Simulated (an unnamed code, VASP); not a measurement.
# Cross-check of GaN between VASP and the unnamed code

One calculation is typed for both programs; each brings its own data sets and cutoff. How far apart do they land? The cell comes out of the VASP series on this material, whose earlier steps may have relaxed, scaled or displaced it; both programs get it as it stands.

Calculated with the unnamed code; plane waves, with VASP 6.6.1 beside it; zone-centre phonons at LDA.

### 1. Starting point

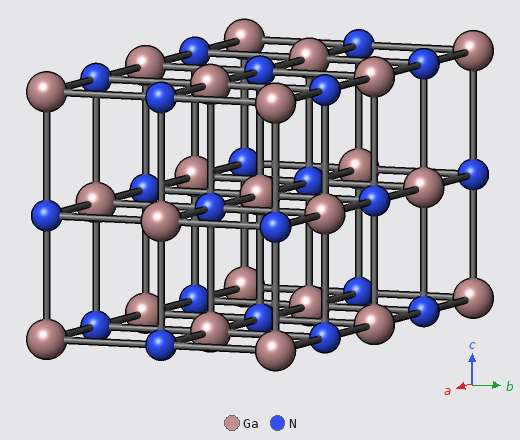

Start, viewed slightly off an axis; gallium pink, nitrogen blue. 2×1×1 cells are drawn. This picture shows the conventional cell, with its axes. Some periodic images of atoms are drawn too.

### 2. The unnamed code: zone-centre phonons, LDA

The unnamed code runs on its default PAW (the set named soft_2) files.

Second derivatives magnify differences that forces hide, and they need a tight electronic threshold.

File input.yaml:

```yaml
crystal:
  lattice:
    - [0.0, 2.135235, 2.135235]
    - [2.135235, 0.0, 2.135235]
    - [2.135235, 2.135235, 0.0]
  atoms:
    - { symbol: Ga, position: [0.0, 0.0, 0.0] }
    - { symbol: "N", position: [0.5, 0.5, 0.5] }
hamiltonian:
  xc: lda
  pseudopotentials: { kind: paw }
kpoints:
  mp_grid: { grid: [16, 16, 16] }
scf:
  occupations: { method: fixed }
phonons:
  method: dfpt
  qpoints: [[0, 0, 0]]
  dielectric: true
  rigid_motions: translations
```

The run is started by

```sh
> dft run input.yaml --threads 4 --pin off --max-ram 9216MiB --backend cpu --events-out ev --progress --plain --runs-dir out
```

Numbers of over 12 decimals in the logs are rounded to 6 here.

Log:

```text
Engine: dft, aarch64-unknown-linux-gnu
Pseudopotentials: kind: paw
Pseudopotential: Ga, paw, valence charge 13, recommended cutoff 420 eV (normal), Ga.paw
Pseudopotential: N, paw, valence charge 5, recommended cutoff 420 eV (normal), N.paw
Functional definition: SPW92
  exchange = slater_x
  correlation = pw_c
Crystal: 2 atoms, lattice volume = 19.470 Å³
Basis set: ecut = 420 eV, 339 PW (Γ), exchange–correlation on 48×48×48 points (8 copies of the dense FFT grid, shifted against one another)
Bands: 13, of which v1, the nominal top of the filled ones, is band 9 counted from 1 (8 counted from 0)
Symmetry: 48 space group operations
k-points: 349 of 4096 (irreducible under 8 space group operations, time reversal used)
Non-local potential: Ga, projectors of the file, l = 0: 2, l = 1: 2, l = 2: 3, l = 3: 1
Non-local potential: N, projectors of the file, l = 0: 2, l = 1: 2, l = 2: 1
PAW form: soft (Blöchl's): semilocal exchange-correlation on the pseudo side does not see the compensation charge
PAW frozen core: Ga, regenerated for the run's functional, and the local potential with it (the file was generated under x = pbe(κ = 0.804, μ = 0.219515), c = pbe(β = 0.066725))
PAW frozen core: N, regenerated for the run's functional, and the local potential with it (the file was generated under x = pbe(κ = 0.804, μ = 0.219515), c = pbe(β = 0.066725))
PAW one-centre angular grid: Ga, 590 points (default); XC on 64 Gauss nodes
PAW one-centre angular grid: N, 110 points (default); XC on 64 Gauss nodes
Initial density: superposition of atomic densities (neutral atoms: chi_scale 0, normalization atom), corrected by the library's trained network
Initial wavefunctions: pseudopotential atomic-orbital guess
Functional: x = slater, c = lda
SCF iter   1: F=—  HF=-4081.169148 eV  |F-HF|=—  |Δ(HF+E_count)|=         —  Δρ=1.33e-2  dr2=3.31e-2  ethr=1.77e-3  ⟨swp⟩=4.1  Hψ=21052  notcnv=0  defer=444
preconditioner: auto → none  [insulator: Δε(μ)=0.027 eV  Ē_g=18.976 eV  n_scr=8 (ndim 8)  ℏωp=35.7 eV  f_vac=0.000  ε∞_Penn≈4.5]
SCF iter   2: F=—  HF=-4081.160655 eV  |F-HF|=—  |Δ(HF+E_count)|=   8.49e-3  Δρ=6.45e-3  dr2=5.49e-3  ethr=1.84e-4  ⟨swp⟩=2.3  Hψ=8928  notcnv=0  defer=694
SCF iter   3: F=—  HF=-4081.158956 eV  |F-HF|=—  |Δ(HF+E_count)|=   1.70e-3  Δρ=1.62e-3  dr2=2.32e-4  ethr=3.05e-5  ⟨swp⟩=2.0  Hψ=6323  notcnv=0  defer=695
SCF iter   4: F=—  HF=-4081.158872 eV  |F-HF|=—  |Δ(HF+E_count)|=   8.34e-5  Δρ=5.90e-4  dr2=2.20e-5  ethr=1.29e-6  ⟨swp⟩=2.2  Hψ=7413  notcnv=0  defer=535
SCF iter   5: F=—  HF=-4081.158860 eV  |F-HF|=—  |Δ(HF+E_count)|=   1.17e-5  Δρ=2.90e-5  dr2=5.75e-8  ethr=1.22e-7  ⟨swp⟩=2.1  Hψ=7317  notcnv=0  defer=9
SCF iter   6: F=—  HF=-4081.158860 eV  |F-HF|=—  |Δ(HF+E_count)|=   9.36e-7  Δρ=4.69e-6  dr2=2.63e-9  ethr=3.19e-10  ⟨swp⟩=2.3  Hψ=7524  notcnv=0
SCF iter   7: F=-4081.158860 eV  HF=-4081.158860 eV  |F-HF|=1.14e-11  |Δ(HF+E_count)|=  4.86e-10  Δρ=6.77e-7  dr2=2.67e-11  ethr=1.00e-12  ⟨swp⟩=4.5  Hψ=24554  notcnv=0
SCF 1 converged in 7 iterations: F = -4081.158860 eV  dr2 = 2.67e-11
  greatest PAW one-centre occupation: 0.997 electrons in one spin orbital (limit 2), on the Ga atom at site 0 (counted from 0), in its partial waves of l = 2
NSCF: frozen V_eff on 349 k-points
NSCF: frozen V_eff on 349 k-points
[...]
DFPT response loops at Γ: preconditioner auto → none (the input reference at scf.mixing.eps_inf says where Resta's filter doesn't serve); β = 0.50; Broyden in place of MSR1
── the response to a field inside a basis, on 16×16×16 k-points: an SCF that follows is theirs, and a resumed run solves both again ──
Bands: 10, of which v1, the nominal top of the filled ones, is band 9 counted from 1 (8 counted from 0)
k-points: 408 of 4096 (irreducible under 12 space group operations)
Initial density: handed on by an earlier stage of this run
Initial wavefunctions: pseudopotential atomic-orbital guess (no wavefunctions were taken with the density)
Eigensolver: Dense (408 Hₖ)
SCF iter   1: F=—  HF=-4081.163636 eV  |F-HF|=—  |Δ(HF+E_count)|=         —  Δρ=8.28e-4  dr2=2.30e-5  ethr=1.00e-1
preconditioner: auto → none  [insulator: Δε(μ)=0.308 eV  Ē_g=14.932 eV  n_scr=8 (ndim 8)  ℏωp=35.7 eV  f_vac=0.000  ε∞_Penn≈6.7]
SCF iter   2: F=—  HF=-4081.163633 eV  |F-HF|=—  |Δ(HF+E_count)|=   2.60e-6  Δρ=4.34e-4  dr2=1.04e-5  ethr=1.28e-7
SCF iter   3: F=—  HF=-4081.163635 eV  |F-HF|=—  |Δ(HF+E_count)|=   2.12e-6  Δρ=1.90e-4  dr2=5.39e-6  ethr=5.78e-8
SCF iter   4: F=-4081.163633 eV  HF=-4081.163633 eV  |F-HF|=4.97e-9  |Δ(HF+E_count)|=   2.03e-6  Δρ=2.12e-5  dr2=2.88e-8  ethr=3.00e-8
SCF 1 converged in 4 iterations: F = -4081.163633 eV  dr2 = 2.88e-8
DFPT response loops at Γ: mixed as the last ones told, above
SCF converged after 7 iterations
Free energy (F): -4081.158860 eV
Harris-Foulkes:  -4081.158860 eV  (|F-HF|=1.14e-11)
Internal energy: -4081.158860 eV  (E = F + TS)
E sigma→0 (E₀):  -4081.158860 eV
Fermi energy:    12.284779 eV
--- Per-component energies (eV) ---
  E_band       = 31.440145
  E_kinetic    = 246.411066
  E_local      = -1696.206588  (includes V_loc(G=0)·N_el)
  E_nonlocal   = 479.826406
  E_hartree    = 790.921611
  E_xc         = -127.212332
  E_vxc        = -133.554491  (∫ρ·V_xc dr)
  E_paw        = -2038.270484  (= ΣΔE_a)
  E_vpaw       = -446.879107  (= ΣTr[D̂ρ^β])
  E_aug_tail   = -0.000182  (compensation charges beyond the density's cutoff)
  E_ewald      = -1738.436881
  E_core_change = 1.808524  (= ΣΔE_core)
  E_smearing   = -0.000000  (= −TS)
  E_closure    = -0.000000  (closes the sum)
  Σ components = -4081.158860   (vs F -4081.158860, Δ=0.00e0)
--- Band table (eV; the first three rows and the last of 349) ---
  k-point 0: bands = [... 5 lower, -1.7802, 11.7895, 11.7895, 11.7895, 14.2076, 26.6715, 26.6715, 26.6715]
  k-point 1: bands = [... 5 lower, -1.7855, 11.2289, 11.7959, 11.7959, 14.6824, 25.2365, 26.2479, 26.2479]
  k-point 2: bands = [... 5 lower, -1.7938, 10.1108, 11.8197, 11.8197, 15.5368, 23.6501, 25.2815, 25.2815]
  k-point 348: bands = [... 5 lower, 1.1321, 7.0740, 7.0740, 7.6237, 17.0044, 21.7266, 22.3097, 22.3097]
--- Phonons (Γ-DFPT): 2 representative perturbations + reference, on 349 of 4096 k-points (Σ response iterations 8) ---
  k mesh reduced under 8 symmetry operations, with k and −k counted as one. Each operation leaves every solved perturbation unchanged. A smaller set is not considered because the run solves the response to a homogeneous field
  ASR residual: 2.095e-4 → 0.000e0 eV/Å²; symmetrization residual: 4.246e-6 eV/Å²
  ASR residual per site (eV/Å²): 1.52e-4 2.10e-4
  Γ frequencies (cm⁻¹): 0.00 0.00 0.00 153.95 153.95 153.95
  ε∞ (high-frequency dielectric tensor):
        8.727874     0.000000     0.000000
        0.000000     8.727874    -0.000000
        0.000000    -0.000000     8.727874
  ε⁰ (static dielectric tensor: ions relaxed, cell fixed):
      130.638872     0.000000    -0.000000
        0.000000   130.638872    -0.000000
       -0.000000    -0.000000   130.638872
  ε⁰ − ε∞ (ionic part):
      121.910997     0.000000    -0.000000
        0.000000   121.910997    -0.000000
       -0.000000    -0.000000   121.910997
  softest optical mode at Γ: 153.95 cm⁻¹; the repairs (sum rule, projections) moved no ω² at Γ by more than (2.14 cm⁻¹)²
  Born effective charges Z* (e; rows j = field, columns β = displacement):
    site 0:
         3.65172    0.00000   -0.00000
         0.00000    3.65172    0.00000
        -0.00000    0.00000    3.65172
    site 1:
        -3.65172   -0.00000    0.00000
        -0.00000   -3.65172   -0.00000
         0.00000   -0.00000   -3.65172
  Z* charge neutrality: 1.592e-3 e pre-enforcement
  solved inside a basis spanned on kpoints, on 16×16×16 k-points, its susceptibility summed on 20×20×20: ε∞ is read to err by 2.4e-2, Z* by 1.5e-2 e (field_mesh: kpoints solves on kpoints); Z* is corrected for what the basis lacks
  optical modes at Γ without the LO–TO term, one row a degenerate level:
      ω (cm⁻¹)  modes    IR ((D/Å)²/amu)
        153.95      3            79.1296
  optical modes at Γ + LO–TO along q̂ = [1.0000, 0.0000, 0.0000]:
      ω (cm⁻¹)  modes    IR ((D/Å)²/amu)
        153.95      2            52.7530
        595.61      1            26.3765
  optical modes at Γ + LO–TO along q̂ = [0.0000, 1.0000, 0.0000]:
      ω (cm⁻¹)  modes    IR ((D/Å)²/amu)
        153.95      2            52.7530
        595.61      1            26.3765
  optical modes at Γ + LO–TO along q̂ = [0.0000, 0.0000, 1.0000]:
      ω (cm⁻¹)  modes    IR ((D/Å)²/amu)
        153.95      2            52.7530
        595.61      1            26.3765
--- Phonons (arbitrary-q DFPT): 1 explicit q-point ---
  q = [0, 0, 0] (of the zone-centre solve; hermiticity 8.35e-6, symmetrization 5.87e-13): -0.00 0.00 0.00 153.95 153.95 153.95
  sum rule: each row above includes the acoustic sum rule's correction from the zone centre's row sums; it moved no ω² by more than (2.02 cm⁻¹)²
```

Run time: 76 s. Hardware: 4 threads of Arm Neoverse N1, shared host; peak memory 0.94 GiB; 4.3 min of CPU time.

Reading the cycles: dr2 is the Hartree energy of the density residual (eV), the measure of convergence; HF is the Harris–Foulkes estimate of the energy, which meets the free energy F at convergence.

(Continued in part 2 of 2.)

[Lines on the potential files, build, host, timing and source positions are cut from VASP's logs without a mark.]

[Logs are printed without paths, hosts, clocks, repeated set-up lines and the standing remarks that a program may print on its own settings, such as how far it seeks lower states.]

[Hosts, paths, dates, database ids (printed as entryN), source tags and the programs' standing remarks are cut or masked in the printed files.]
